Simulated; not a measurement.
# CsPbBr₃: electron bands

CsPbBr₃, cubic, space group Pm3̄m (No. 221), with a = 5.870 Å. The bands below were calculated with the PBE functional (a plane-wave cutoff of 420 eV and 4 × 4 × 4 k-points). Dots are the computed points. Zero is the top of the valence band.

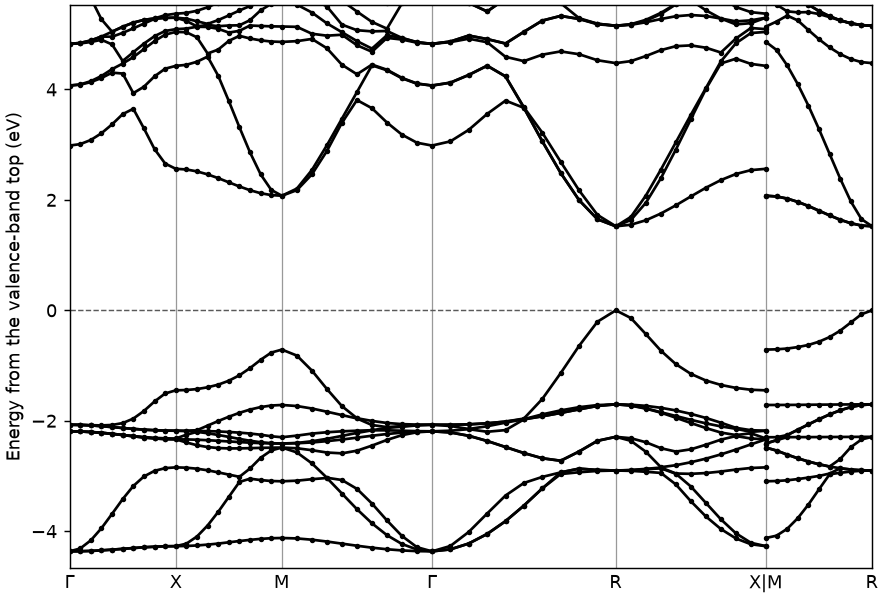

**Where on the path does the valence band peak?** At R.

**Where does the lowest empty state lie?** At R.

**Is the gap on this path direct, and how large is it?** Direct, 1.52 eV.

PBE as a rule gives too small a gap, so the measured one is probably larger. The run leaves out spin–orbit coupling, which for Pb splits and shifts bands noticeably.

Measured cost: 3.6 s on 4 threads of Arm Neoverse V2, shared host (SCF and bands, PBE, CsPbBr3, 5 atoms, k-mesh 4×4×4, cutoff 420 eV).
